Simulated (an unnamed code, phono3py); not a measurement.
# Phonon transport in CaF2 (Fluorite, Fm-3m), part 3 of 4

Aim: the lattice thermal conductivity of CaF2 (Fluorite) against temperature, and which phonons carry it.

Measurements to reproduce:
- thermal conductivity 9.76 W/m/K near room temperature (given in “Predicting the lattice thermal conductivity of solids by solving the Boltzmann transport equation: AFLOW - AAPL an automated, accurate and efficient framework”, 2017, arXiv:1611.05481)

unnamed code; DFT LDA, scalar-relativistic, plane waves, PAW.

So far, κ at 300 K (relaxation time) (W/m/K): step 6 (third-order constants on small settings) 15.7. Also highest frequency (cm⁻¹): step 6 487. The relaxed cell has a = 5.326 Å (conventional setting).

## Step 7: Third-order constants and the Boltzmann equation, third order supercell 3×3×3, atoms in the supercell 81

Pairs of atoms inside the cutoff are displaced in a supercell, the forces give the cubic constants, and these give the three-phonon rates of the Boltzmann equation.

Contents of input.yaml:

```yaml
crystal:
  lattice:
    - [0.0, 2.6629823478, 2.6629823478]
    - [2.6629823478, 0.0, 2.6629823478]
    - [2.6629823478, 2.6629823478, 0.0]
  atoms:
    - { symbol: Ca, position: [0.0, 0.0, 0.0] }
    - { symbol: F, position: [0.25, 0.25, 0.25] }
    - { symbol: F, position: [0.75, 0.75, 0.75] }
kpoints:
  mp_grid: { grid: [6, 6, 6] }
hamiltonian:
  xc: lda
scf:
  occupations: { method: fixed }
output:
  eigenvalues: true
phonons:
  method: fd
  dielectric: true
  qmesh: [6, 6, 6]
  temperatures: { t_max: 1000, t_step: 50 }
  qpath:
    path:
      - [[0.0, 0.0, 0.0], [0.5, 0.0, 0.5], [0.625, 0.25, 0.625]]
      - [[0.375, 0.375, 0.75], [0.0, 0.0, 0.0], [0.5, 0.5, 0.5], [0.5, 0.25, 0.75], [0.5, 0.0, 0.5]]
    npoints: 10
  third_order: { supercell: [3, 3, 3], pair_cutoff: 2.813 }
  lattice_thermal_conductivity:
    qmesh: [21, 21, 21]
    temperatures: [100.0, 150.0, 200.0, 300.0, 400.0, 500.0, 600.0, 800.0]
    isotope_mass_variance: [{ species: Ca, variance: 0.0002976 }, { species: F, variance: 0.0 }]
    solution: relaxation_time
```

Launch:

```console
dft run input.yaml --threads 16 --pin off --max-ram 30720MiB --backend cpu --events-out ev --progress --plain --runs-dir out
```

Numbers of over 12 decimals in the logs are rounded to 6 here.

Output:

```text
[...]
Crystal: 18 atoms, lattice volume = 226.614 Å³
Basis set: ecut = 420 eV, 4431 PW (Γ), FFT grids on a1, −a1+a2+a3, −a1+a3
Bands: 90, of which v1, the nominal top of the filled ones, is band 72 counted from 1 (71 counted from 0)
Symmetry: 24 space group operations
k-points: 16 of 36
[...]
SCF iter   1: F=—  HF=-20199.935444 eV  |F-HF|=—  |Δ(HF+E_count)|=         —  Δρ=4.99e-8  dr2=2.13e-12  ethr=1.00e-12  ⟨swp⟩=3.0  Hψ=3602  notcnv=0
[...]
SCF iter   2: F=-20199.935444 eV  HF=-20199.935444 eV  |F-HF|=3.64e-12  |Δ(HF+E_count)|=  7.28e-12  Δρ=2.48e-8  dr2=5.31e-13  ethr=1.00e-12  ⟨swp⟩=2.1  Hψ=2658  notcnv=0
SCF 1 converged in 2 iterations: F = -20199.935444 eV  dr2 = 5.31e-13
[...]
Crystal: 3 atoms, lattice volume = 37.769 Å³
Basis set: ecut = 420 eV, 725 PW (Γ), exchange–correlation on 54×54×54 points (8 copies of the dense FFT grid, shifted against one another)
Bands: 16, of which v1, the nominal top of the filled ones, is band 12 counted from 1 (11 counted from 0)
Symmetry: 48 space group operations
k-points: 30 of 216 (irreducible under 8 space group operations, time reversal used)
[...]
SCF iter   3: F=-3366.655908 eV  HF=-3366.655908 eV  |F-HF|=3.73e-11  |Δ(HF+E_count)|=  5.32e-11  Δρ=4.18e-7  dr2=7.36e-11  ethr=1.00e-12  ⟨swp⟩=4.5  Hψ=1859  notcnv=0
SCF 2 converged in 3 iterations: F = -3366.655908 eV  dr2 = 7.36e-11
[...]
Symmetry: 2 space group operations
k-points: 16 of 36 (time reversal used)
[...]
SCF iter   9: F=-20199.935411 eV  HF=-20199.935411 eV  |F-HF|=0.00e0  |Δ(HF+E_count)|=  3.64e-12  Δρ=1.84e-8  dr2=5.65e-13  ethr=1.00e-12  ⟨swp⟩=4.8  Hψ=5060  notcnv=0
SCF 3 converged in 9 iterations: F = -20199.935411 eV  dr2 = 5.65e-13
Symmetry: 1 space group operations
k-points: 20 of 36 (time reversal used)
[...]
SCF iter   8: F=-20199.935419 eV  HF=-20199.935419 eV  |F-HF|=0.00e0  |Δ(HF+E_count)|=  3.64e-12  Δρ=5.56e-8  dr2=5.15e-12  ethr=1.00e-12  ⟨swp⟩=4.0  Hψ=7083  notcnv=0
SCF 4 converged in 8 iterations: F = -20199.935419 eV  dr2 = 5.15e-12
[...]
SCF iter   8: F=-20199.935424 eV  HF=-20199.935424 eV  |F-HF|=3.64e-12  |Δ(HF+E_count)|=  3.64e-12  Δρ=2.20e-8  dr2=1.07e-12  ethr=1.00e-12  ⟨swp⟩=5.0  Hψ=5411  notcnv=0
SCF 5 converged in 8 iterations: F = -20199.935424 eV  dr2 = 1.07e-12
[...]
SCF iter   4: F=-20199.935424 eV  HF=-20199.935424 eV  |F-HF|=0.00e0  |Δ(HF+E_count)|=  7.28e-12  Δρ=2.20e-8  dr2=6.14e-13  ethr=1.00e-12  ⟨swp⟩=3.9  Hψ=5046  notcnv=0
SCF 6 converged in 4 iterations: F = -20199.935424 eV  dr2 = 6.14e-13
[...]
SCF iter   8: F=-20199.935425 eV  HF=-20199.935425 eV  |F-HF|=0.00e0  |Δ(HF+E_count)|=    0.00e0  Δρ=2.12e-8  dr2=9.18e-13  ethr=1.00e-12  ⟨swp⟩=5.0  Hψ=6784  notcnv=0
SCF 7 converged in 8 iterations: F = -20199.935425 eV  dr2 = 9.18e-13
[...]
SCF iter   4: F=-20199.935425 eV  HF=-20199.935425 eV  |F-HF|=7.28e-12  |Δ(HF+E_count)|=  3.64e-12  Δρ=2.29e-8  dr2=7.09e-13  ethr=1.00e-12  ⟨swp⟩=3.5  Hψ=6292  notcnv=0
SCF 8 converged in 4 iterations: F = -20199.935425 eV  dr2 = 7.09e-13
Basis set: ecut = 420 eV, 4405 PW (Γ), FFT grids on a1, a2, −3a1−3a2+a3
SCF iter   1: F=—  HF=-20199.935439 eV  |F-HF|=—  |Δ(HF+E_count)|=         —  Δρ=2.95e-7  dr2=6.15e-11  ethr=1.00e-12  ⟨swp⟩=3.0  Hψ=3297  notcnv=0
[...]
SCF 9 converged in 2 iterations: F = -20199.935439 eV  dr2 = 1.38e-11
[...]
SCF 10 converged in 9 iterations: F = -20199.935411 eV  dr2 = 5.94e-13
[...]
SCF 11 converged in 8 iterations: F = -20199.935420 eV  dr2 = 8.54e-13
[...]
SCF 12 converged in 4 iterations: F = -20199.935420 eV  dr2 = 1.12e-12
Basis set: ecut = 420 eV, 4407 PW (Γ), FFT grids on a1, a1+a2, 2a1+a3
k-points: 15 of 36
[...]
SCF 13 converged in 2 iterations: F = -20199.935452 eV  dr2 = 5.11e-13
[...]
SCF 14 converged in 9 iterations: F = -20199.935425 eV  dr2 = 8.49e-13
k-points: 15 of 36 (time reversal used)
[...]
SCF 15 converged in 9 iterations: F = -20199.935425 eV  dr2 = 1.39e-12
[...]
SCF 16 converged in 7 iterations: F = -20199.935434 eV  dr2 = 3.88e-12
[...]
SCF 17 converged in 4 iterations: F = -20199.935434 eV  dr2 = 6.56e-13
[...]
SCF 18 converged in 7 iterations: F = -20199.935434 eV  dr2 = 3.08e-12
[...]
SCF 19 converged in 4 iterations: F = -20199.935434 eV  dr2 = 6.36e-13
Basis set: ecut = 420 eV, 4423 PW (Γ), FFT grids on a1, 2a1+a2−a3, −a1+a3
k-points: 13 of 36
[...]
SCF 20 converged in 2 iterations: F = -20199.935447 eV  dr2 = 4.87e-13
k-points: 13 of 36 (time reversal used)
[...]
SCF 21 converged in 9 iterations: F = -20199.935412 eV  dr2 = 4.97e-13
[...]
SCF 22 converged in 8 iterations: F = -20199.935423 eV  dr2 = 5.92e-12
[...]
SCF 23 converged in 8 iterations: F = -20199.935427 eV  dr2 = 1.09e-12
[...]
SCF 24 converged in 4 iterations: F = -20199.935427 eV  dr2 = 3.99e-13
[...]
SCF 25 converged in 8 iterations: F = -20199.935429 eV  dr2 = 8.89e-13
[...]
SCF 26 converged in 4 iterations: F = -20199.935429 eV  dr2 = 4.66e-13
Basis set: ecut = 420 eV, 4435 PW (Γ), FFT grids on a1, a2, −a1+a2+a3
[...]
SCF 27 converged in 2 iterations: F = -20199.935443 eV  dr2 = 5.34e-13
[...]
SCF 28 converged in 8 iterations: F = -20199.935409 eV  dr2 = 5.94e-12
[...]
SCF 29 converged in 8 iterations: F = -20199.935419 eV  dr2 = 5.08e-12
[...]
SCF 30 converged in 8 iterations: F = -20199.935423 eV  dr2 = 1.33e-12
[...]
k-points: 12 of 36
[...]
Basis set: ecut = 420 eV, 4405 PW (Γ), FFT grids on a1, a2, −3a1+3a2+a3
Symmetry: 96 space group operations
k-points: 10 of 36
[...]
Basis set: ecut = 420 eV, 4441 PW (Γ), FFT grids on a1, a2, −2a1−2a2+a3
Symmetry: 72 space group operations
k-points: 7 of 36
[...]
Crystal: 81 atoms, lattice volume = 1019.762 Å³
Basis set: ecut = 420 eV, 19891 PW (Γ)
Bands: 405, of which v1, the nominal top of the filled ones, is band 324 counted from 1 (323 counted from 0)
k-points: 3 of 8
[...]
Symmetry: 12 space group operations
k-points: 4 of 8
[...]
Symmetry: 6 space group operations
[...]
k-points: 6 of 8
[...]
k-points: 8
[...]
SCF 99 converged in 8 iterations: F = -90899.701990 eV  dr2 = 7.74e-10
[...]
SCF 100 converged in 8 iterations: F = -90899.703053 eV  dr2 = 7.16e-10
[...]
SCF iter   8: F=-90899.702215 eV  HF=-90899.702215 eV  |F-HF|=1.31e-10  |Δ(HF+E_count)|=   7.12e-9  Δρ=3.18e-7  dr2=7.53e-10  ethr=1.00e-12  ⟨swp⟩=2.0  Hψ=8149  notcnv=0
SCF 101 converged in 8 iterations: F = -90899.702215 eV  dr2 = 7.53e-10
[...]
SCF iter   9: F=-90899.702833 eV  HF=-90899.702833 eV  |F-HF|=8.73e-11  |Δ(HF+E_count)|=  2.04e-10  Δρ=1.28e-7  dr2=1.10e-10  ethr=1.00e-12  ⟨swp⟩=3.0  Hψ=6322  notcnv=0
SCF 102 converged in 9 iterations: F = -90899.702833 eV  dr2 = 1.10e-10
[...]
SCF iter   8: F=-90899.704135 eV  HF=-90899.704135 eV  |F-HF|=1.02e-10  |Δ(HF+E_count)|=   2.23e-9  Δρ=1.64e-7  dr2=2.48e-10  ethr=1.00e-12  ⟨swp⟩=2.0  Hψ=10889  notcnv=0
SCF 103 converged in 8 iterations: F = -90899.704135 eV  dr2 = 2.48e-10
[...]
SCF iter   8: F=-90899.703812 eV  HF=-90899.703812 eV  |F-HF|=2.91e-11  |Δ(HF+E_count)|=   2.37e-9  Δρ=1.55e-7  dr2=2.37e-10  ethr=1.00e-12  ⟨swp⟩=2.0  Hψ=10889  notcnv=0
SCF 104 converged in 8 iterations: F = -90899.703812 eV  dr2 = 2.37e-10
[...]
SCF iter   8: F=-90899.703198 eV  HF=-90899.703198 eV  |F-HF|=1.16e-10  |Δ(HF+E_count)|=   2.69e-9  Δρ=1.60e-7  dr2=2.57e-10  ethr=1.00e-12  ⟨swp⟩=2.0  Hψ=8167  notcnv=0
SCF 105 converged in 8 iterations: F = -90899.703198 eV  dr2 = 2.57e-10
[...]
SCF iter   8: F=-90899.704820 eV  HF=-90899.704820 eV  |F-HF|=8.73e-11  |Δ(HF+E_count)|=   1.95e-9  Δρ=1.59e-7  dr2=2.29e-10  ethr=1.00e-12  ⟨swp⟩=2.0  Hψ=8167  notcnv=0
SCF 106 converged in 8 iterations: F = -90899.704820 eV  dr2 = 2.29e-10
[...]
SCF iter   8: F=-90899.703122 eV  HF=-90899.703122 eV  |F-HF|=7.28e-11  |Δ(HF+E_count)|=   1.72e-9  Δρ=1.68e-7  dr2=2.56e-10  ethr=1.00e-12  ⟨swp⟩=2.0  Hψ=8002  notcnv=0
SCF 107 converged in 8 iterations: F = -90899.703122 eV  dr2 = 2.56e-10
[...]
SCF iter   8: F=-90899.704779 eV  HF=-90899.704779 eV  |F-HF|=7.28e-11  |Δ(HF+E_count)|=   2.04e-9  Δρ=1.60e-7  dr2=2.33e-10  ethr=1.00e-12  ⟨swp⟩=2.0  Hψ=8166  notcnv=0
SCF 108 converged in 8 iterations: F = -90899.704779 eV  dr2 = 2.33e-10
[...]
SCF iter   8: F=-90899.704225 eV  HF=-90899.704225 eV  |F-HF|=1.16e-10  |Δ(HF+E_count)|=   2.11e-9  Δρ=1.47e-7  dr2=1.98e-10  ethr=1.00e-12  ⟨swp⟩=2.0  Hψ=10875  notcnv=0
SCF 109 converged in 8 iterations: F = -90899.704225 eV  dr2 = 1.98e-10
[...]
SCF iter   8: F=-90899.703749 eV  HF=-90899.703749 eV  |F-HF|=5.82e-11  |Δ(HF+E_count)|=   1.80e-9  Δρ=1.80e-7  dr2=2.88e-10  ethr=1.00e-12  ⟨swp⟩=2.0  Hψ=10887  notcnv=0
SCF 110 converged in 8 iterations: F = -90899.703749 eV  dr2 = 2.88e-10
SCF converged after 2 iterations
Free energy (F): -20199.935444 eV
[...]
Internal energy: -20199.935444 eV  (E = F + TS)
E sigma→0 (E₀):  -20199.935444 eV
Fermi energy:    3.654291 eV
[...]
--- Band table (eV; the first three rows and the last of 16) ---
  k-point 0: bands = [... 68 lower, 3.3833, 3.3833, 3.3833, 3.6543, 11.0357, 11.7318, 12.5506, 12.5506, ... 14 higher]
  k-point 1: bands = [... 68 lower, 3.3991, 3.3991, 3.4186, 3.4758, 11.9524, 12.0794, 12.1637, 12.4272, ... 14 higher]
  k-point 2: bands = [... 68 lower, 3.2431, 3.2431, 3.4230, 3.4230, 11.7366, 11.7366, 11.9670, 11.9670, ... 14 higher]
  k-point 15: bands = [... 68 lower, 3.3839, 3.3839, 3.5835, 3.5835, 11.9876, 11.9876, 12.2601, 12.2601, ... 14 higher]
--- Phonons: 48 displaced members + 10 references (amplitude of the first 0.0025 Å, Σ member SCF iterations 327) ---
  ASR residual: 6.717e-4 → 0.000e0 eV/Å²; symmetrization residual: 8.298e-5 eV/Å²
  largest component of a force at the reference: 8.1e-7 eV/Å
  ASR residual per site (eV/Å²): 6.45e-5 6.72e-4 6.72e-4
  Γ frequencies (cm⁻¹): 0.00 0.00 0.00 277.55 277.55 277.55 338.96 338.96 338.96
[...]
ε∞ (high-frequency dielectric tensor):
        2.369498    -0.000000    -0.000000
        0.000000     2.369498    -0.000000
        0.000000    -0.000000     2.369498
[...]
Born effective charges Z* (e; rows j = field, columns β = displacement):
    site 0:
         2.38065    0.00000   -0.00000
        -0.00000    2.38065   -0.00000
         0.00000    0.00000    2.38065
    site 1:
        -1.19032   -0.00000    0.00000
         0.00000   -1.19032    0.00000
         0.00000   -0.00000   -1.19032
    site 2:
        -1.19032   -0.00000    0.00000
         0.00000   -1.19032    0.00000
         0.00000   -0.00000   -1.19032
  Z* charge neutrality: 7.105e-6 e pre-enforcement
[...]
optical modes at Γ without the LO–TO term, one row a degenerate level:
      ω (cm⁻¹)  modes    IR ((D/Å)²/amu)
        277.55      3            20.1109
        338.96      3             0.0000
  optical modes at Γ + LO–TO along q̂ = [1.0000, 0.0000, 0.0000]:
      ω (cm⁻¹)  modes    IR ((D/Å)²/amu)
        277.55      2            13.4073
        338.96      3             0.0000
        486.62      1             6.7036
  optical modes at Γ + LO–TO along q̂ = [0.0000, 1.0000, 0.0000]:
      ω (cm⁻¹)  modes    IR ((D/Å)²/amu)
        277.55      2            13.4073
        338.96      3             0.0000
        486.62      1             6.7036
  optical modes at Γ + LO–TO along q̂ = [0.0000, 0.0000, 1.0000]:
      ω (cm⁻¹)  modes    IR ((D/Å)²/amu)
        277.55      2            13.4073
        338.96      3             0.0000
        486.62      1             6.7036
--- Phonons (by wavevector): 16 wavevectors in 10 supercells ---
  supercell 1 (6 cells, vectors [1, 0, 0], [0, 3, -3], [0, 0, 2] in multiples of the cell's): 6 displaced members by 0.0025 Å; free energy -20199.935444 eV; taken off its force constants: by the sum rule 8.8e-4, by the symmetrisation 6.1e-5 eV/Å²
[...]
q = [0.0000, 0.0000, 0.0000] (star 1, supercell 1; hermiticity 4.25e-17, symmetrization 2.95e-6): -0.00 0.00 0.00 277.55 277.55 277.55 338.96 338.96 338.96
[...]
joined force constants: q→R imaginary residual 9.72e-19
[...]
159 force-constant blocks with the first atom in the home cell, fitted with 21 parameters over 6 symmetry orbits; no atom triplet left out
[...]
T (K)   relaxation time
      100.00           55.7483
      150.00           31.2414
      200.00           22.5701
      300.00           14.9534
      400.00           11.3270
      500.00            9.1769
      600.00            7.7499
      800.00            5.9727
```

Wall time 21 min (16 threads of Arm Neoverse N1, shared host); peak memory 12 GiB; 5.3 h of CPU time.

Numbers from this step:

```yaml
zero_point_energy: 0.1500 eV/cell
kappa_at_300_k_relaxation_time: 14.95 W/m/K
mean_free_path_at_half_of_kappa: 10.2 nm
share_of_kappa_above_the_three_lowest_branches: 0.28
largest_relative_sum_rule_correction: 0.06625
```

LO-TO term included. Phonon branches along the path, in cm⁻¹:

| point | branch 1 | branch 2 | branch 3 | branch 4 | branch 5 | branch 6 | branch 7 | branch 8 | branch 9 |
| --- | --- | --- | --- | --- | --- | --- | --- | --- | --- |
| Γ | 0 | 0 | 0 | 278 | 278 | 339 | 339 | 339 | 487 |
| X | 158 | 197 | 197 | 201 | 201 | 334 | 350 | 350 | 405 |
| U | 169 | 186 | 226 | 228 | 248 | 302 | 338 | 345 | 394 |
| jump to K | 169 | 186 | 226 | 228 | 248 | 302 | 338 | 345 | 394 |
| Γ | 0 | 0 | 0 | 278 | 278 | 339 | 339 | 339 | 487 |
| L | 146 | 146 | 275 | 294 | 294 | 301 | 301 | 350 | 354 |
| W | 175 | 187 | 206 | 264 | 264 | 295 | 295 | 365 | 390 |
| X | 158 | 197 | 197 | 201 | 201 | 334 | 350 | 350 | 405 |

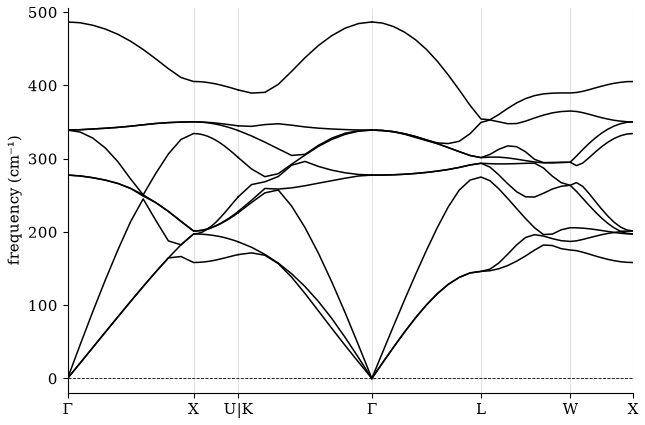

Phonon branches along the path.

The lattice thermal conductivity, RTA xx by temperature:

| temperature (K) | lattice thermal conductivity, RTA xx (W/m/K) |
| --- | --- |
| 100 | 55.8 |
| 150 | 31.2 |
| 200 | 22.6 |
| 300 | 14.9 |
| 400 | 11.3 |
| 500 | 9.18 |
| 600 | 7.75 |
| 800 | 5.97 |

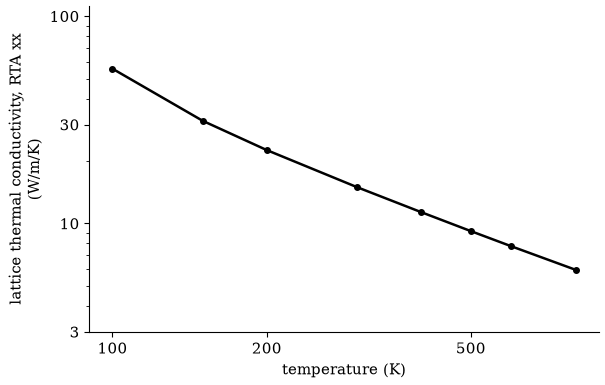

Lattice thermal conductivity, RTA xx against temperature.

The modes has structure finer than the step of the table below, so its rows give means over 50 cm⁻¹, whole bins alone (the curve runs from -10 to 510 cm⁻¹). Peaks (cm⁻¹: height): Ca 163.3: 0.0151, 294.1: 0.0201, 415.1: 0.00289; F 173.1: 0.0217, 343.1: 0.0568, 392.2: 0.0220.

Phonopy on the run's constants, 19x19x19 mesh, Gaussian sigma 3.7 cm⁻¹. Table of modes by wavenumber; means over each step; values in 1/cm⁻¹/cell:

| wavenumber (cm⁻¹) | Ca | F |
| --- | --- | --- |
| 50 | 7.8e-4 | 7.2e-4 |
| 100 | 0.00355 | 0.00297 |
| 150 | 0.0122 | 0.0104 |
| 200 | 0.00846 | 0.0143 |
| 250 | 0.0147 | 0.0221 |
| 300 | 0.0137 | 0.0262 |
| 350 | 0.00198 | 0.0285 |
| 400 | 0.00227 | 0.0114 |
| 450 | 0.00215 | 0.00311 |

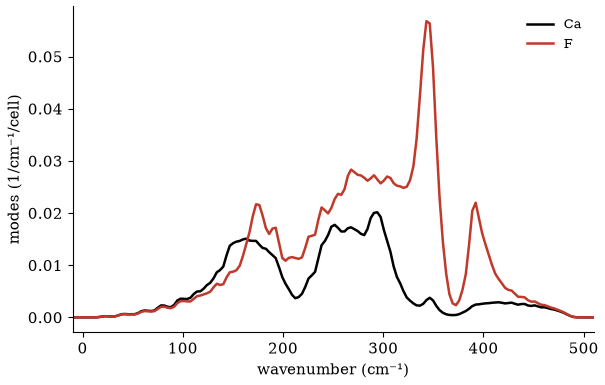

Modes against wavenumber.

Distinct triplets, nearest first. Third order norms, by row:

| sites | side 1 (Å) | side 2 (Å) | side 3 (Å) | norm of the 27 components (eV/Å³) |
| --- | --- | --- | --- | --- |
| Ca-Ca-Ca | 0 | 0 | 0 | 0 |
| F-F-F | 0 | 0 | 0 | 33.31 |
| Ca-F-F | 0 | 2.31 | 2.31 | 16.14 |
| Ca-F-Ca | 0 | 2.31 | 2.31 | 16.85 |
| Ca-F-F | 2.31 | 2.31 | 2.66 | 0.365 |
| F-F-F | 0 | 2.66 | 2.66 | 4.157 |

Born charge (rows field, columns displacement) (e), principal values of the symmetric part by kind of site:

| atom | atoms with these values | low | middle | high | mean |
| --- | --- | --- | --- | --- | --- |
| Ca1 | 1 | 2.38 | 2.38 | 2.38 | 2.38 |
| F2 | 2 | -1.19 | -1.19 | -1.19 | -1.19 |

In full for Ca1:

```
2.38 0.00 0.00
0.00 2.38 0.00
0.00 0.00 2.38
```

RTA, 300 K. Kappa by branch, by row:

| branch (by rank) | mean frequency (THz) | mean rms speed (km/s) | median lifetime (ps) | share of kappa |
| --- | --- | --- | --- | --- |
| 1 | 4.38 | 2.26 | 1.93 | 0.15 |
| 2 | 4.72 | 2.68 | 2.3 | 0.258 |
| 3 | 6.38 | 3.43 | 2.18 | 0.311 |
| 4 | 7.65 | 1.73 | 2.15 | 0.055 |
| 5 | 8.06 | 2.32 | 2.06 | 0.094 |
| 6 | 8.92 | 2.17 | 1.63 | 0.074 |
| 7 | 9.7 | 1.9 | 1.13 | 0.036 |
| 8 | 10.39 | 0.93 | 1.03 | 0.008 |
| 9 | 12.35 | 2.1 | 0.398 | 0.013 |

The spectral kappa at 300 K, relaxation time (W/m/K/THz) by frequency; read off at these points:

| frequency (THz) | spectral kappa at 300 K, relaxation time (W/m/K/THz) |
| --- | --- |
| 0.25 | 0 |
| 1.25 | 1.94 |
| 1.75 | 1.49 |
| 2.75 | 1.90 |
| 3.25 | 1.64 |
| 5.25 | 1.50 |
| 6.75 | 1.62 |
| 8.25 | 1.96 |
| 9.75 | 0.513 |
| 11.75 | 0.113 |
| 13.25 | 0.0241 |
| 14.75 | 1.1e-5 |

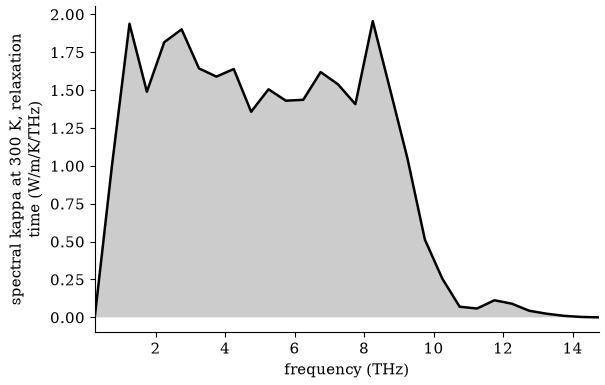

Spectral kappa at 300 K, relaxation time (W/m/K/THz) against frequency.

Relaxation-time solution. The share of κ carried by shorter paths by mean free path:

| mean free path (nm) | 100 K | 300 K | 800 K |
| --- | --- | --- | --- |
| 0.316 | 0 | 0 | 0.008 |
| 0.681 | 0 | 0.004 | 0.029 |
| 1.47 | 0 | 0.017 | 0.183 |
| 3.16 | 0.001 | 0.078 | 0.485 |
| 4.64 | 0.003 | 0.21 | 0.611 |
| 10 | 0.016 | 0.494 | 0.779 |
| 21.5 | 0.086 | 0.701 | 0.857 |
| 46.4 | 0.269 | 0.801 | 0.929 |
| 100 | 0.44 | 0.881 | 0.962 |
| 215 | 0.593 | 0.942 | 1 |
| 316 | 0.642 | 0.958 | 1 |
| 681 | 0.781 | 1 | 1 |
| 1470 | 0.876 | 1 | 1 |
| 3160 | 1 | 1 | 1 |

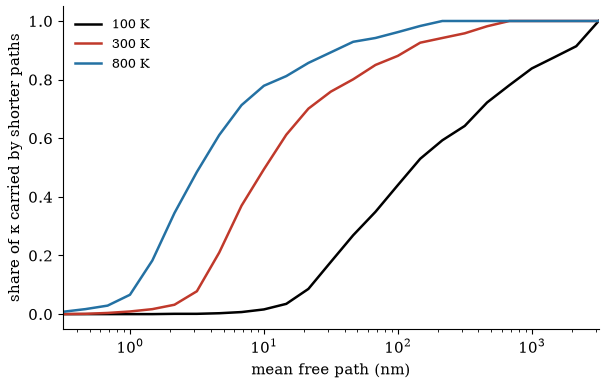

Share of κ carried by shorter paths against mean free path.

[end of part 3 of 4]

[Logs are printed without paths, hosts, clocks, repeated set-up lines and the standing remarks that a program may print on its own settings, such as how far it seeks lower states.]

[Hosts, paths, dates, database ids (printed as entryN), source tags and the programs' standing remarks are cut or masked in the printed files.]

[A step with changed settings may run another functional than the one named; its input shows which.]
